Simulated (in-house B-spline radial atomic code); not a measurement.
# Pu⁷⁺: binding energies from hole states

Aim: binding energies of the shells of Pu⁷⁺, from runs with electrons taken out, set against the orbital energies of the parent.

Program: in-house B-spline radial atomic code version 1. Level of theory: Dirac-Hartree-Fock, average of configuration, Fermi nucleus, basis-set limit. These are calculated values, not measurements, unless marked.

### Step 1. The system

| Item | Value |
| --- | --- |
| element | plutonium (Z = 94) |
| charge | +7 |
| electrons | 87 |
| configuration | [Xe] 4f14 5d10 5f3 6s2 6p4 |
| Hamiltonian | Dirac-Coulomb |
| nucleus | Fermi, rms radius 5.895 fm |

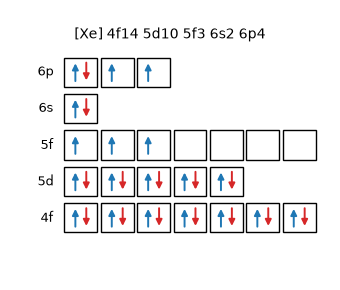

The shells outside the core, filled by Hund's rule for the drawing.

The boxes draw the filling by Hund's rule, which heavy ions in jj coupling don't follow; these runs average over all states of the configuration.

Settings of the run:

```ini
Z = 94
electrons = 87.0
configuration = [Xe] 4f14 5d10 5f3 6s2 6p4
hamiltonian = dirac
method = hf
spin_polarised = False
nucleus = fermi
rms_radius = 5.8948
mass_number = 244
atomic_mass = 244.064204401
speed_of_light = 137.035999084
```

The reference is known from an earlier run: -29645.181459 hartree in all. Up to eight levels, counted from the top:

| orbital | occupation | energy (eV) | <r> (bohr) |
| --- | --- | --- | --- |
| 5p3/2 | 4 | -328.96 | 0.7409 |
| 5d3/2 | 4 | -219.92 | 0.8180 |
| 5d5/2 | 6 | -209.93 | 0.8440 |
| 6s1/2 | 2 | -142.47 | 1.347 |
| 6p1/2 | 1.33333 | -118.78 | 1.449 |
| 6p3/2 | 2.66667 | -104.75 | 1.604 |
| 5f5/2 | 1.28571 | -97.536 | 1.113 |
| 5f7/2 | 1.71429 | -96.303 | 1.130 |

### Step 2. The 5s hole

Changes to the settings of step 1:

```diff
@@ -1,4 +1,4 @@
 Z = 94
-electrons = 87.0
-configuration = [Xe] 4f14 5d10 5f3 6s2 6p4
+electrons = 86.0
+configuration = 1s2 2s2 2p6 3s2 3p6 3d10 4s2 4p6 4d10 4f14 5s1 5p6 5d10 5f3 6s2 6p4
 hamiltonian = dirac
```

Results of the run (chosen fields of its result record, rounded):

```text
{
  "status": "converged",
  "iterations": 10,
  "energy [hartree]": {"total": -29628.2469869, "kinetic": 36631.4182125, "nuclear": -76415.5834337, "coulomb": 10632.7765625, "exact_exchange": -476.858328116},
  "breit [hartree]": {"gaunt": 45.44327, "retardation": -4.780791, "frequency_dependence": -1.117094},
  "qed [hartree]": {"self_energy": 37.18256, "uehling": -9.576314, "wichmann_kroll": 0.5226756},
  "total_with_corrections [hartree]": -29560.5351853,
  "orbitals [hartree, bohr; first row names the columns]": [
    ["name", "occ", "eps", "<r>"],
    ["1s1/2", 2.0, -4513.4732, 0.013227],
    ["2s1/2", 2.0, -860.77379, 0.054677],
    ["2p1/2", 2.0, -829.9014, 0.044194],
    ["2p3/2", 4.0, -673.12751, 0.05466],
    ["3s1/2", 2.0, -225.44558, 0.14237],
    ["3p1/2", 2.0, -211.41512, 0.13369],
    ["3p3/2", 4.0, -174.72452, 0.15241],
    ["3d3/2", 4.0, -152.69789, 0.13146],
    ["3d5/2", 6.0, -145.39781, 0.13696],
    ["4s1/2", 2.0, -63.258446, 0.30907],
    ["4p1/2", 2.0, -56.867291, 0.30687],
    ["4p3/2", 4.0, -47.064281, 0.34222],
    ["4d3/2", 4.0, -36.843426, 0.33828],
    ["4d5/2", 6.0, -35.03909, 0.34894],
    ["4f5/2", 6.0, -21.553691, 0.33647],
    ["4f7/2", 8.0, -21.080777, 0.34167],
    ["5s1/2", 1.0, -18.163167, 0.6426],
    ["5p1/2", 2.0, -15.355393, 0.66364],
    ["5p3/2", 4.0, -12.947026, 0.73664],
    ["5d3/2", 4.0, -8.9758237, 0.80775],
    ["5d5/2", 6.0, -8.5979205, 0.83261],
    ["5f5/2", 1.2857, -4.3863388, 1.0602],
    ["5f7/2", 1.7143, -4.3343319, 1.0751],
    ["6s1/2", 2.0, -5.9151662, 1.3138],
    ["6p1/2", 1.3333, -5.0213105, 1.4077],
    ["6p3/2", 2.6667, -4.4590076, 1.5524]
  ],
  "sum_r [bohr^k]": {"-1": 813.1093, "1": 38.74563, "2": 34.03603},
  "energy_minus_base [hartree]": 16.934472,
  "energy_minus_base_with_corrections [hartree]": 16.8839608
}
```

It took 2.9 s on 1 thread, shared host.

energy_minus_base is the energy less that of the reference run.

### Step 3. The 5p1/2 hole

In configurations, a minus sign after the shell means j = l − 1/2 and a plus sign j = l + 1/2; the count of electrons follows.

Settings of the run:

```ini
Z = 94
electrons = 86.0
configuration = 1s2 2s2 2p6 3s2 3p6 3d10 4s2 4p6 4d10 4f14 5s2 5p-1 5p+4 5d10 5f3 6s2 6p4
hamiltonian = dirac
method = hf
spin_polarised = False
nucleus = fermi
rms_radius = 5.8948
mass_number = 244
atomic_mass = 244.064204401
speed_of_light = 137.035999084
```

Result record:

```text
{
  "status": "converged",
  "iterations": 10,
  "energy [hartree]": {"total": -29630.8728843, "kinetic": 36635.2680496, "nuclear": -76423.5742733, "coulomb": 10634.5861279, "exact_exchange": -477.152788392},
  "breit [hartree]": {"gaunt": 45.42532, "retardation": -4.779167, "frequency_dependence": -1.117751},
  "qed [hartree]": {"self_energy": 37.21569, "uehling": -9.584771, "wichmann_kroll": 0.5230844},
  "total_with_corrections [hartree]": -29563.1529239,
  "orbitals [hartree, bohr; first row names the columns]": [
    ["name", "occ", "eps", "<r>"],
    ["1s1/2", 2.0, -4513.4823, 0.013226],
    ["2s1/2", 2.0, -860.7692, 0.054675],
    ["2p1/2", 2.0, -829.86653, 0.044195],
    ["2p3/2", 4.0, -673.11233, 0.05466],
    ["3s1/2", 2.0, -225.43672, 0.14235],
    ["3p1/2", 2.0, -211.36883, 0.1337],
    ["3p3/2", 4.0, -174.70147, 0.1524],
    ["3d3/2", 4.0, -152.66566, 0.13146],
    ["3d5/2", 6.0, -145.37196, 0.13696],
    ["4s1/2", 2.0, -63.262454, 0.30875],
    ["4p1/2", 2.0, -56.805754, 0.30725],
    ["4p3/2", 4.0, -47.046837, 0.34232],
    ["4d3/2", 4.0, -36.804552, 0.33822],
    ["4d5/2", 6.0, -35.017237, 0.34903],
    ["4f5/2", 6.0, -21.519138, 0.33643],
    ["4f7/2", 8.0, -21.055642, 0.34179],
    ["5s1/2", 2.0, -17.990267, 0.6396],
    ["5p1/2", 1.0, -15.487446, 0.67108],
    ["5p3/2", 4.0, -13.00996, 0.73562],
    ["5d3/2", 4.0, -8.8964856, 0.81047],
    ["5d5/2", 6.0, -8.6109084, 0.83211],
    ["5f5/2", 1.2857, -4.3656536, 1.0644],
    ["5f7/2", 1.7143, -4.3350647, 1.0751],
    ["6s1/2", 2.0, -5.9251857, 1.3154],
    ["6p1/2", 1.3333, -5.0118661, 1.4036],
    ["6p3/2", 2.6667, -4.4627918, 1.5518]
  ],
  "sum_r [bohr^k]": {"-1": 813.1945, "1": 38.73261, "2": 34.01908},
  "energy_minus_base [hartree]": 14.3085746,
  "energy_minus_base_with_corrections [hartree]": 14.2662221
}
```

It took 3.3 s on 1 thread, shared host.

### Step 4. The 5p3/2 hole

Settings of the run:

```ini
Z = 94
electrons = 86.0
configuration = 1s2 2s2 2p6 3s2 3p6 3d10 4s2 4p6 4d10 4f14 5s2 5p-2 5p+3 5d10 5f3 6s2 6p4
hamiltonian = dirac
method = hf
spin_polarised = False
nucleus = fermi
rms_radius = 5.8948
mass_number = 244
atomic_mass = 244.064204401
speed_of_light = 137.035999084
```

Result record:

```text
{
  "status": "converged",
  "iterations": 10,
  "energy [hartree]": {"total": -29633.2280407, "kinetic": 36644.4816869, "nuclear": -76440.9481855, "coulomb": 10640.5431678, "exact_exchange": -477.30470993},
  "breit [hartree]": {"gaunt": 45.44799, "retardation": -4.779319, "frequency_dependence": -1.113235},
  "qed [hartree]": {"self_energy": 37.21623, "uehling": -9.586465, "wichmann_kroll": 0.523192},
  "total_with_corrections [hartree]": -29565.4821242,
  "orbitals [hartree, bohr; first row names the columns]": [
    ["name", "occ", "eps", "<r>"],
    ["1s1/2", 2.0, -4513.3328, 0.013227],
    ["2s1/2", 2.0, -860.66526, 0.054676],
    ["2p1/2", 2.0, -829.78186, 0.044194],
    ["2p3/2", 4.0, -673.00093, 0.054661],
    ["3s1/2", 2.0, -225.34405, 0.14235],
    ["3p1/2", 2.0, -211.30087, 0.13369],
    ["3p3/2", 4.0, -174.60088, 0.15242],
    ["3d3/2", 4.0, -152.58029, 0.13146],
    ["3d5/2", 6.0, -145.27747, 0.13696],
    ["4s1/2", 2.0, -63.175503, 0.30882],
    ["4p1/2", 2.0, -56.764221, 0.30693],
    ["4p3/2", 4.0, -46.948258, 0.34283],
    ["4d3/2", 4.0, -36.73945, 0.33845],
    ["4d5/2", 6.0, -34.930502, 0.34912],
    ["4f5/2", 6.0, -21.447826, 0.33674],
    ["4f7/2", 8.0, -20.972114, 0.3419],
    ["5s1/2", 2.0, -17.962354, 0.63951],
    ["5p1/2", 2.0, -15.389403, 0.66372],
    ["5p3/2", 3.0, -12.995321, 0.72873],
    ["5d3/2", 4.0, -8.9517657, 0.80895],
    ["5d5/2", 6.0, -8.5276951, 0.8352],
    ["5f5/2", 1.2857, -4.3693101, 1.0644],
    ["5f7/2", 1.7143, -4.3057534, 1.0816],
    ["6s1/2", 2.0, -5.9173647, 1.3173],
    ["6p1/2", 1.3333, -5.0180282, 1.4092],
    ["6p3/2", 2.6667, -4.4559067, 1.5625]
  ],
  "sum_r [bohr^k]": {"-1": 813.3793, "1": 38.7017, "2": 33.99877},
  "energy_minus_base [hartree]": 11.9534182,
  "energy_minus_base_with_corrections [hartree]": 11.9370218
}
```

It took 3.5 s on 1 thread, shared host.

### Step 5. The 5d3/2 hole

Settings of the run:

```ini
Z = 94
electrons = 86.0
configuration = 1s2 2s2 2p6 3s2 3p6 3d10 4s2 4p6 4d10 4f14 5s2 5p6 5d-3 5d+6 5f3 6s2 6p4
hamiltonian = dirac
method = hf
spin_polarised = False
nucleus = fermi
rms_radius = 5.8948
mass_number = 244
atomic_mass = 244.064204401
speed_of_light = 137.035999084
```

Result record:

```text
{
  "status": "converged",
  "iterations": 10,
  "energy [hartree]": {"total": -29637.213272, "kinetic": 36648.7719333, "nuclear": -76453.728703, "coulomb": 10645.6634799, "exact_exchange": -477.919982181},
  "breit [hartree]": {"gaunt": 45.46183, "retardation": -4.782762, "frequency_dependence": -1.116552},
  "qed [hartree]": {"self_energy": 37.22113, "uehling": -9.586383, "wichmann_kroll": 0.5231918},
  "total_with_corrections [hartree]": -29569.4552945,
  "orbitals [hartree, bohr; first row names the columns]": [
    ["name", "occ", "eps", "<r>"],
    ["1s1/2", 2.0, -4513.2114, 0.013227],
    ["2s1/2", 2.0, -860.58767, 0.054676],
    ["2p1/2", 2.0, -829.68551, 0.044194],
    ["2p3/2", 4.0, -672.93174, 0.054661],
    ["3s1/2", 2.0, -225.27768, 0.14235],
    ["3p1/2", 2.0, -211.22717, 0.13369],
    ["3p3/2", 4.0, -174.54051, 0.15241],
    ["3d3/2", 4.0, -152.49932, 0.13147],
    ["3d5/2", 6.0, -145.21246, 0.13696],
    ["4s1/2", 2.0, -63.116949, 0.3088],
    ["4p1/2", 2.0, -56.685619, 0.30698],
    ["4p3/2", 4.0, -46.900821, 0.34246],
    ["4d3/2", 4.0, -36.650091, 0.33894],
    ["4d5/2", 6.0, -34.871222, 0.34921],
    ["4f5/2", 6.0, -21.371663, 0.33674],
    ["4f7/2", 8.0, -20.90874, 0.34207],
    ["5s1/2", 2.0, -17.994261, 0.64019],
    ["5p1/2", 2.0, -15.28241, 0.66377],
    ["5p3/2", 4.0, -12.956259, 0.73687],
    ["5d3/2", 3.0, -8.9235376, 0.80972],
    ["5d5/2", 6.0, -8.5604615, 0.83485],
    ["5f5/2", 1.2857, -4.3023348, 1.075],
    ["5f7/2", 1.7143, -4.3048274, 1.0824],
    ["6s1/2", 2.0, -5.9110745, 1.3183],
    ["6p1/2", 1.3333, -5.0024497, 1.413],
    ["6p3/2", 2.6667, -4.454576, 1.5549]
  ],
  "sum_r [bohr^k]": {"-1": 813.5153, "1": 38.6601, "2": 33.93672},
  "energy_minus_base [hartree]": 7.96818687,
  "energy_minus_base_with_corrections [hartree]": 7.96385157
}
```

It took 3.2 s on 1 thread, shared host.

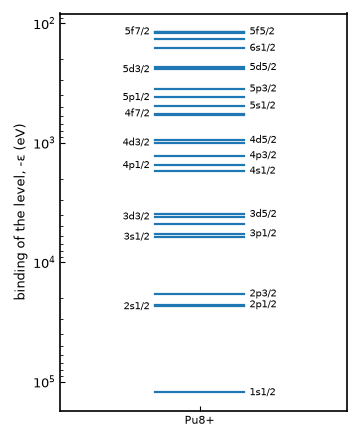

Orbital energies of this run on a logarithmic scale.

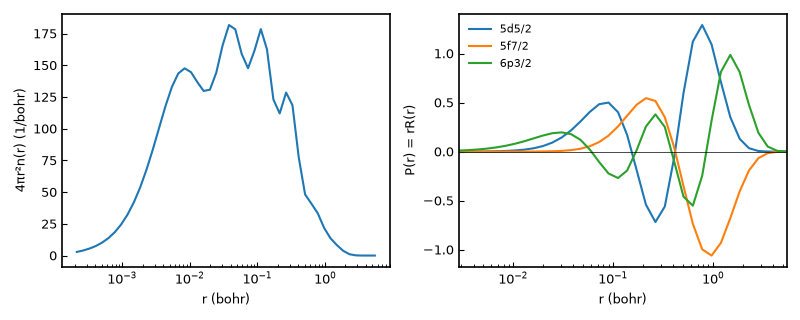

Radial density (left) and the radial functions of 5d5/2, 5f7/2, 6p3/2 (right).

Clear maxima of the radial density (full grid of the record): 0.0084, 0.038, 0.11, 0.27 bohr.

(Continued in part 2 of 2.)
